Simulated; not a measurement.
# TiCd in the zone of its parent lattice

TiCd, tetragonal, space group P4/nmm (No. 129), a = 2.904 Å and c = 8.954 Å. Its primitive cell is four times as large as that of a simpler lattice with one atom a cell, if the elements that take turns on its sites are counted as one. The map shows how much of each wave vector k of the small cell the states hold. For this picture levels are drawn 160 meV wide (full width at half height); dark means much weight. Calculated with the r²SCAN functional (a plane-wave cutoff of 500 eV and 12 × 12 × 4 k-points). Zero is the Fermi level. Labels are those of the small cell's zone, taken as ideal and cubic; the true cell is far from cubic, so points that a cubic lattice makes alike can differ here.

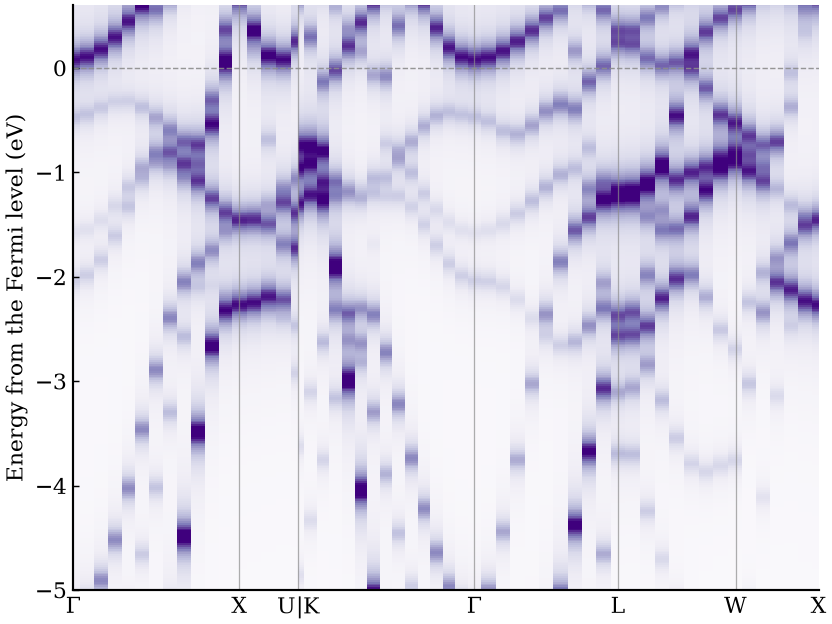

Levels that hold at least 0.8 of a state, those at one energy counted together, carry under 1 % of the filled weight down to −5.0 eV, fragments under one half 80 %. In this range no band of the simple lattice runs through unbroken. Deeper bands aren't counted, and may be mixed less or more.

Spin–orbit coupling is left out.

Cost of the run (SCF, states at listed k-points, bands and DOS, r2SCAN, TiCd, 4 atoms, k-mesh 12×12×4, cutoff 500 eV, dense mesh 16×16×6): 6.8 s of wall time on 4 threads of AMD EPYC 9R45 (Zen 5), shared host.
